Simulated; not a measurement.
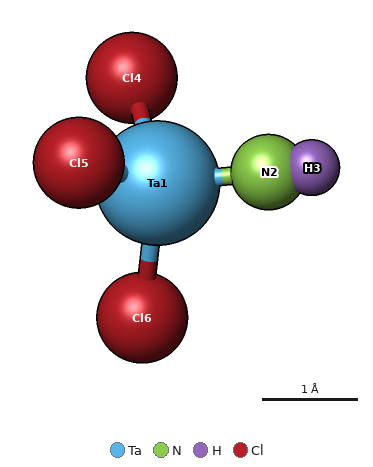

The structure (ball-and-stick view, seen at a tilt; atoms are numbered from 1 in the order of the input). Sticks mark near contacts.

**TaNHCl3: single-point calculation**

- system: TaNHCl3 (Ta(NH)Cl3)
- method: RKS PBE0/def2-TZVP

Some settings of this run were made unusual or wrong on purpose. The geometry was changed on purpose from one at this level: PBE0-D4/def2-SVP.

Input:
```yaml
crystal:
  periodic: [false, false, false]
  atoms:
    - {symbol: Ta, position_ang: [-0.003306, -0.001897, -0.291626]}
    - {symbol: N, position_ang: [0.010008, 0.005899, 0.929137]}
    - {symbol: H, position_ang: [0.018464, 0.009110, 1.404640]}
    - {symbol: Cl, position_ang: [1.531981, -0.001262, -0.778463]}
    - {symbol: Cl, position_ang: [-0.671750, 1.138981, -0.757403]}
    - {symbol: Cl, position_ang: [-0.666542, -1.341969, -0.740398]}
basis:
  gaussian: {orbitals: def2-TZVP, point_charges: [{charge: 2.00, position_ang: [5.989, -0.810, 0.854]}]}
hamiltonian: {xc: {name: PBE0}}
scf: {lower_state_search: light}
```

Machine: 4 threads of Arm Neoverse V2, 23 GiB of memory available, shared host.

Launched with:
```bash
dft run in.yaml --threads 4 --pin off --events-out ev --progress --plain --max-ram 3916MiB
```

Log:
```
Functional definition: PBE0
  name "PBE0"
  cite "Adamo & Barone, J. Chem. Phys. 110, 6158 (1999) doi:10.1063/1.478522"
  cite "Perdew, Burke & Ernzerhof, Phys. Rev. Lett. 77, 3865 (1996) doi:10.1103/PhysRevLett.77.3865"
  parent pbe
  parameter a = 0.25
  parameter kappa = 0.804
  parameter beta = 0.06672455060314922
  exchange = (1 - a)*pbe_x(kappa = kappa, mu = beta*pi^2/3) + a*exact_x
  correlation = pbe_c(beta = beta)
1411 factors; their error is unknown
mean field evaluation 1: about -40477.8328 eV, gradient 1.5e2 eV
mean field evaluation 2: about -40274.6312 eV, gradient 3.2e2 eV
mean field evaluation 4: about -40515.5886 eV, gradient 2.4e1 eV
mean field evaluation 8: about -40516.6630 eV, gradient 2.8e-1 eV
mean field evaluation 16: about -40516.7848 eV, gradient 2.5e-4 eV
mean field -40516.78475677 eV, -1488.9643765481 hartree, gradient 6.7e-5 eV, S^2 0.000000; 0 other end points of the search recorded, 0 dependent functions left out
reference -40516.78478764 eV, -1488.9643776825 hartree; 36, 36 occupied and 152, 152 virtual orbitals, 1411 factors
Total energy: -40516.78478764 eV, -1488.9643776825 hartree
```

Outcome:

```tsv
quantity	value
outcome	converged
total energy	−40516.7848 eV
SCF solution under orbital rotations	stable
wall time	2.4 s (CPU time 8.7 s)
peak memory	0.48 GiB
```

A setting was made wrong on purpose: squeeze. The program still converged; that alone doesn't make its numbers results for the intended system.
